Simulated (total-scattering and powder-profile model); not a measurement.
# Reading crystallite size from peak widths: TiNi

TiNi (space group Pmma, No. 51), with a = 4.086 Å, b = 2.856 Å and c = 4.587 Å (computed by DFT). The lines were simulated for Cu Kα₁ and Kα₂ radiation with everything equal but the crystallites: large ones, ones of 50 nm and 8 nm, and ones with a microstrain of 0.2 %. The left panel shows the shape that the simulation gives one line, without its neighbours; the right one shows the widths of all lines. All widths are those of the Kα₁ line alone; the Kα₂ line beside it widens the peak that is measured.

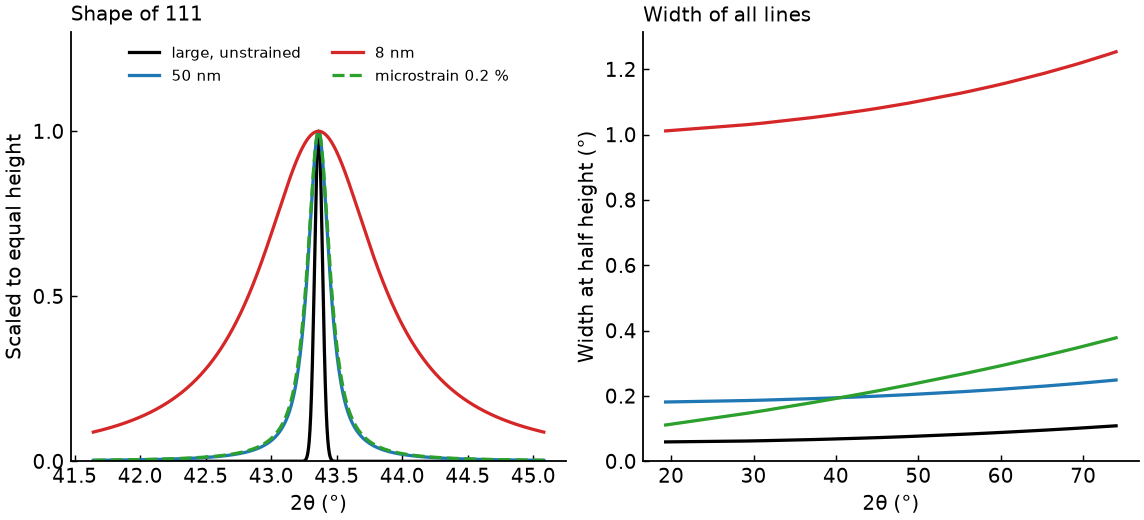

(111) at 43.4° is 0.071° wide for large, unstrained crystallites, which is the instrument's share, and 1.074° for crystallites of 8 nm. Scherrer's formula D = 0.9λ/(β cos θ), with the difference of 1.003° as β, gives 8.5 nm, close to the 8 nm put in. Microstrain, a spread of the lattice constants, broadens lines by 4ε tan θ and so acts most at high angles (0.111° to 0.378° wide over this range at 0.2 %), while the size broadens them by 1/cos θ, nearly evenly at low angles. That difference tells the two apart. The run says nothing on whether this crystal structure is the stable one.
